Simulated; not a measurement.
# Single-point calculation, with input and output: HfCl$_{4}$

System: HfCl$_{4}$ (molecule in a box, 5 atoms in the cell).
Method: DFT PBE+D3(BJ), scalar-relativistic, plane waves, PAW, no spin polarisation.

The structure derives from an entry of the Crystallography Open Database. It belongs to a series of runs on one base structure; here: the molecular layer at its places in the relaxed adsorbed structure. Figures and captions count atoms from 1; the log counts them from 0 in places.

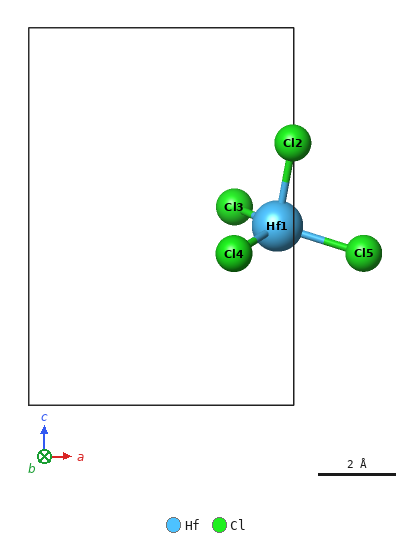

The structure as given in the input (ball-and-stick view of the cell of the calculation, with the vacuum cut short, along the b axis; atoms are numbered from 1 in the order of the input). An atom can appear more than once, as a periodic image.

Input file:
```yaml
crystal:
  lattice:
    - [8.0267120191, 0.0, 0.0]
    - [-4.0133560095, 6.9513365174, 0.0]
    - [0.0, 0.0, 25.3320143248]
  atoms:
    - { symbol: Hf, position: [-0.0609797843, 0.0631301113, 0.6103511436] }
    - { symbol: Cl, position: [-0.0029330384, 0.0022892935, 0.6963583835] }
    - { symbol: Cl, position: [-0.2233839903, 0.2291487847, 0.6300909167] }
    - { symbol: Cl, position: [-0.2251552845, -0.2626227846, 0.5817307025] }
    - { symbol: Cl, position: [0.2647263638, 0.2278135391, 0.5819845225] }
basis:
  ecutwfc: 420
kpoints:
  mp_grid: { grid: [2, 2, 1] }
hamiltonian:
  xc: pbe
  dispersion: d3bj
scf:
  occupations: { method: gaussian, width: 0.05 }
output:
  forces: true
  eigenvalues: true
  write_density: true
  volumetric_format: npy
efield:
  axis: 3
  dipole_correction: true
  ramp_width: 0.04
```

Hardware: 4 threads of Intel Xeon @ 2.90GHz (Ice Lake), 32 GiB of memory available, shared host.

Launch command:
```bash
dft run input.yaml --threads 4 --pin off --max-ram 10240MiB --backend cpu --events-out ev --progress --plain --runs-dir out
```

The program's output:
```
Engine: dft, x86_64-unknown-linux-gnu
Pseudopotentials: kind: paw
Pseudopotential: Hf, paw, valence charge 26, recommended cutoff 420 eV (normal), Hf.paw
Pseudopotential: Cl, paw, valence charge 7, recommended cutoff 420 eV (normal), Cl.paw
Functional definition: PBE
  parameter kappa = 0.804
  parameter beta = 0.06672455060314922
  exchange = pbe_x(kappa = kappa, mu = beta*pi^2/3)
  correlation = pbe_c(beta = beta)
Crystal: 5 atoms, lattice volume = 1413.435 Å³
Basis set: ecut = 420 eV, 27751 PW (Γ), exchange–correlation on 108×108×360 points (8 copies of the dense FFT grid, shifted against one another)
Bands: 33, of which v1, the nominal top of the filled ones, is band 27 counted from 1 (26 counted from 0)
Symmetry: 1 space group operations
Space group: P1 (ITA 1), of the structure as read, at distance tolerance 1.1e-4 Å
k-points: 4
Non-local potential: Hf, projectors of the file, l = 0: 3, l = 1: 2, l = 2: 2, l = 3: 3
Non-local potential: Cl, projectors of the file, l = 0: 2, l = 1: 2, l = 2: 2
PAW form: soft (Blöchl's): semilocal exchange-correlation on the pseudo side does not see the compensation charge
PAW one-centre angular grid: Hf, 590 points (default); XC on 64 Gauss nodes
PAW one-centre angular grid: Cl, 110 points (default); XC on 64 Gauss nodes
Initial density: superposition of atomic densities (neutral atoms: chi_scale 0, normalization atom), corrected by the library's trained network
Initial wavefunctions: pseudopotential atomic-orbital guess
Functional: x = pbe(κ = 0.804, μ = 0.2195149727645171), c = pbe(β = 0.06672455060314922)
SCF iter   1: F=—  HF=-20048.077013 eV  |F-HF|=—  |Δ(HF+E_count)|=         —  Δρ=7.26e-4  dr2=2.05e-2  ethr=1.77e-3  p=-0.240 e·Å  D=-3.08e-2 V/Å  ΔV_dip=0.78 eV  dr2_dipole=1.86e-3  V_vac-E_F(+/−)=5.89/5.11 eV  ⟨swp⟩=7.2  Hψ=648  notcnv=0
efield: sawtooth ramp at fractional position 0.1190 (placed from the atoms, in the widest stretch of the axis that holds none; the zero of the levels goes with the place), width 0.0400; the density the first Hamiltonian is built on has a dipole p = -0.240 e·Å; the dipole correction subtracts the counter field D = -3.08e-2 V/Å, which shifts the + side's vacuum level by +0.78 eV against the − side's; the planar-averaged density in the ramp window peaks in size at 6.1e-8 e/Å³
preconditioner: auto → Resta (q_TF=auto, 1.583 Å⁻¹)  ε∞=1.3  [insulator: Δε(μ)=4.608 eV  Ē_g=11.422 eV  σ=0.050 eV  W_gap=1.00  n_scr=84 (ndim 8)  ℏωp=6.7 eV  f_vac=0.842  D(μ)=0.00/eV (n_scr^D=0)  ε∞_Penn≈1.3  vacuum switching on, ρ_ref=9.5e-3 e/Å³]
SCF iter   2: F=—  HF=-20048.081971 eV  |F-HF|=—  |Δ(HF+E_count)|=   4.96e-3  Δρ=4.74e-4  dr2=5.71e-3  ethr=3.80e-5  p=-0.167 e·Å  D=-2.14e-2 V/Å  ΔV_dip=0.54 eV  dr2_dipole=1.20e-4  V_vac-E_F(+/−)=5.84/5.30 eV  ⟨swp⟩=3.0  Hψ=269  notcnv=0  defer=4
SCF iter   3: F=—  HF=-20048.082933 eV  |F-HF|=—  |Δ(HF+E_count)|=   9.62e-4  Δρ=1.72e-4  dr2=5.37e-4  ethr=1.06e-5  p=-0.181 e·Å  D=-2.32e-2 V/Å  ΔV_dip=0.59 eV  dr2_dipole=1.01e-5  V_vac-E_F(+/−)=5.87/5.28 eV  ⟨swp⟩=2.0  Hψ=176  notcnv=0  defer=4
SCF iter   4: F=—  HF=-20048.085945 eV  |F-HF|=—  |Δ(HF+E_count)|=   3.01e-3  Δρ=5.88e-5  dr2=1.09e-4  ethr=9.94e-7  p=-0.175 e·Å  D=-2.24e-2 V/Å  ΔV_dip=0.57 eV  dr2_dipole=2.88e-6  V_vac-E_F(+/−)=5.89/5.32 eV  ⟨swp⟩=2.0  Hψ=207  notcnv=0  defer=4
SCF iter   5: F=—  HF=-20048.086117 eV  |F-HF|=—  |Δ(HF+E_count)|=   1.72e-4  Δρ=3.05e-5  dr2=2.83e-5  ethr=2.02e-7  p=-0.172 e·Å  D=-2.21e-2 V/Å  ΔV_dip=0.56 eV  dr2_dipole=2.22e-7  V_vac-E_F(+/−)=5.89/5.33 eV  ⟨swp⟩=2.0  Hψ=236  notcnv=0  defer=4
SCF iter   6: F=—  HF=-20048.086239 eV  |F-HF|=—  |Δ(HF+E_count)|=   1.21e-4  Δρ=9.67e-6  dr2=8.63e-7  ethr=5.24e-8  p=-0.173 e·Å  D=-2.21e-2 V/Å  ΔV_dip=0.56 eV  dr2_dipole=3.15e-10  V_vac-E_F(+/−)=5.89/5.33 eV  ⟨swp⟩=2.2  Hψ=160  notcnv=0  defer=4
SCF iter   7: F=—  HF=-20048.086239 eV  |F-HF|=—  |Δ(HF+E_count)|=   1.90e-7  Δρ=3.14e-6  dr2=1.06e-7  ethr=1.60e-9  p=-0.173 e·Å  D=-2.21e-2 V/Å  ΔV_dip=0.56 eV  dr2_dipole=3.11e-10  V_vac-E_F(+/−)=5.89/5.33 eV  ⟨swp⟩=2.0  Hψ=231  notcnv=0  defer=4
SCF iter   8: F=-20048.086239 eV  HF=-20048.086239 eV  |F-HF|=5.36e-8  |Δ(HF+E_count)|=   2.94e-7  Δρ=7.84e-7  dr2=6.07e-9  ethr=1.85e-10  p=-0.173 e·Å  D=-2.21e-2 V/Å  ΔV_dip=0.56 eV  dr2_dipole=1.49e-11  V_vac-E_F(+/−)=5.89/5.33 eV  ⟨swp⟩=13.0  Hψ=536  notcnv=0
SCF 1 converged in 8 iterations: F = -20048.086239 eV  dr2 = 6.07e-9
  greatest PAW one-centre occupation: 0.999 electrons in one spin orbital (limit 2), on the Hf atom at site 0 (counted from 0), in its partial waves of l = 0
```

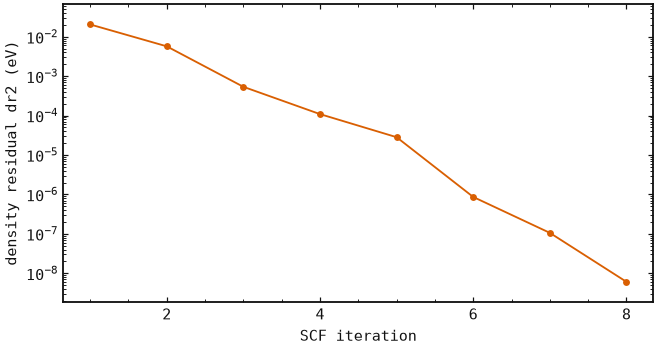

Convergence of the self-consistent field: density residual dr2 against the SCF iteration. The residual falls at every step.

```
SCF converged after 8 iterations
Free energy (F): -20048.086239 eV
Harris-Foulkes:  -20048.086239 eV  (|F-HF|=5.36e-8)
Internal energy: -20048.086239 eV  (E = F + TS)
E sigma→0 (E₀):  -20048.086239 eV
Fermi energy:    -4.608208 eV
Dipole field:    D = -0.022134 V/Å  (p = -0.172890 e·Å, saw-weighted, corrected)
Work function:   Φ+ = 5.8931 eV   Φ− = 5.3324 eV
Levels:          The Fermi level and band energies are counted from a zero that moves with the ramp; work functions are not
--- Per-component energies (eV) ---
  E_band       = -947.401679
  E_kinetic    = 1057.677360
  E_local      = -27450.487236  (includes V_loc(G=0)·N_el)
  E_nonlocal   = -1129.853896
  E_hartree    = 12942.772759
  E_xc         = -724.096382
  E_vxc        = -748.014113  (∫ρ·V_xc dr)
  E_paw        = -9563.362262  (= ΣΔE_a)
  E_vpaw       = 1438.405088  (= ΣTr[D̂ρ^β])
  E_aug_tail   = 0.000361  (compensation charges beyond the density's cutoff)
  E_efield     = 0.001913  (sawtooth field / dipole correction)
  E_vefield    = -0.673560  (∫n·V_field dr)
  E_ewald      = 4819.525149
  E_disp       = -0.264005  (pairwise vdW)
  E_smearing   = -0.000000  (= −TS)
  E_closure    = -0.000000  (closes the sum)
  Σ components = -20048.086239   (vs F -20048.086239, Δ=0.00e0)
--- Forces (eV/Å), atoms counted from 1 ---
  atom   1  Hf     1.13589455    -0.66667342     1.10881112
  atom   2  Cl    -0.21089850     0.13254730    -0.47861655
  atom   3  Cl     0.16527819    -0.10490513    -0.46988101
  atom   4  Cl    -0.23383976     0.87576699    -0.08217877
  atom   5  Cl    -0.85643466    -0.23673490    -0.07815094
  max |Σ_I F_I| component: 1.61e-5 eV/Å
--- Band table (eV) ---
  k-point 0: bands = ["-67.7174", "-36.4613", "-36.3693", "-36.3475", "-19.8132", "-19.4878", "-19.4278", "-19.4159", "-17.6735", "-17.6651", "-17.6542", "-17.6532", "-17.6431", "-17.6195", "-17.5890", "-9.3131", "-8.5567", "-8.4352", "-8.4247", "-8.1939", "-8.0750", "-7.7703", "-7.7605", "-7.5558", "-7.1330", "-6.9925", "-6.9316", "-2.2744", "-2.1956", "-1.7700", "-1.5107", "-1.2518", "-0.4803"]
  k-point 1: bands = ["-67.7174", "-36.4613", "-36.3693", "-36.3475", "-19.7977", "-19.4896", "-19.4496", "-19.4103", "-17.6736", "-17.6650", "-17.6542", "-17.6533", "-17.6431", "-17.6196", "-17.5880", "-9.1891", "-8.6311", "-8.5431", "-8.4334", "-8.1865", "-8.0866", "-7.7400", "-7.6304", "-7.5566", "-7.2616", "-6.9680", "-6.9454", "-2.2847", "-2.1604", "-1.7469", "-1.4876", "-1.3811", "0.3208"]
  k-point 2: bands = ["-67.7174", "-36.4613", "-36.3693", "-36.3475", "-19.7978", "-19.4920", "-19.4475", "-19.4099", "-17.6736", "-17.6651", "-17.6544", "-17.6531", "-17.6431", "-17.6196", "-17.5880", "-9.1901", "-8.6375", "-8.5411", "-8.4278", "-8.1878", "-8.0858", "-7.7354", "-7.6355", "-7.5550", "-7.2611", "-6.9619", "-6.9528", "-2.2839", "-2.1619", "-1.7452", "-1.4820", "-1.3878", "0.3198"]
  k-point 3: bands = ["-67.7174", "-36.4613", "-36.3693", "-36.3475", "-19.7966", "-19.5060", "-19.4277", "-19.4167", "-17.6735", "-17.6651", "-17.6543", "-17.6534", "-17.6431", "-17.6195", "-17.5881", "-9.2139", "-8.5801", "-8.5236", "-8.4693", "-8.1833", "-8.0710", "-7.7724", "-7.6589", "-7.6027", "-7.1926", "-6.9523", "-6.9408", "-2.2389", "-2.1969", "-1.7643", "-1.5210", "-1.2798", "0.2214"]
```

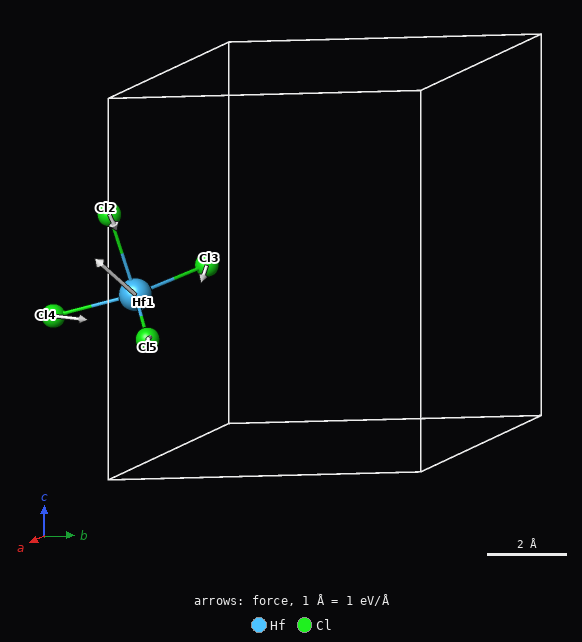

Forces on the atoms as white arrows (ball-and-stick view of the cell of the calculation, with the vacuum cut short, seen slightly off an axis; atoms are numbered from 1 in the order of the input). The largest act on Hf1 (1.72 eV/Å); Cl4 (0.91 eV/Å); Cl5 (0.89 eV/Å); Cl2 (0.54 eV/Å). The geometry is not a stationary point of this energy.

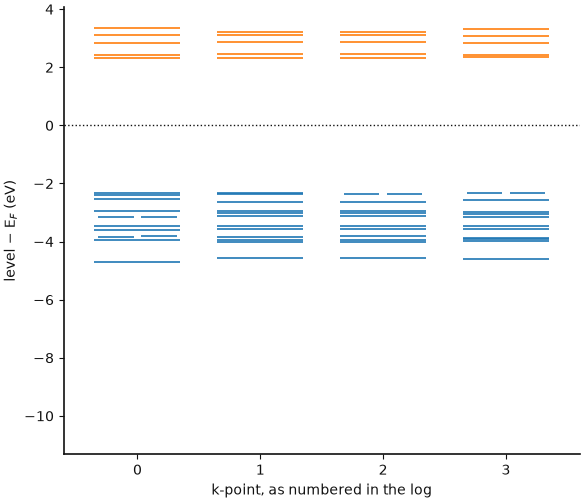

Kohn–Sham levels near the Fermi level (dotted) at the few k-points that the log prints; levels within 0.02 eV of each other stand side by side. Among these points the highest filled and lowest empty levels are 4.65 eV apart, which is the gap on the mesh.

Key numbers:

```json
{"quantity": "outcome", "value": "converged"}
{"quantity": "electrons treated", "value": "54"}
{"quantity": "free energy", "value": "−20048.0862 eV"}
{"quantity": "Fermi energy", "value": "−4.608 eV"}
{"quantity": "gap on the k-point mesh", "value": "4.65 eV"}
{"quantity": "largest force (length of the vector)", "value": "1.722 eV/Å"}
{"quantity": "wall time", "value": "5.1 s (CPU time 18 s)"}
{"quantity": "peak memory", "value": "1.6 GiB"}
```

Notes:

Spin–orbit coupling is left out, which matters for Hf.
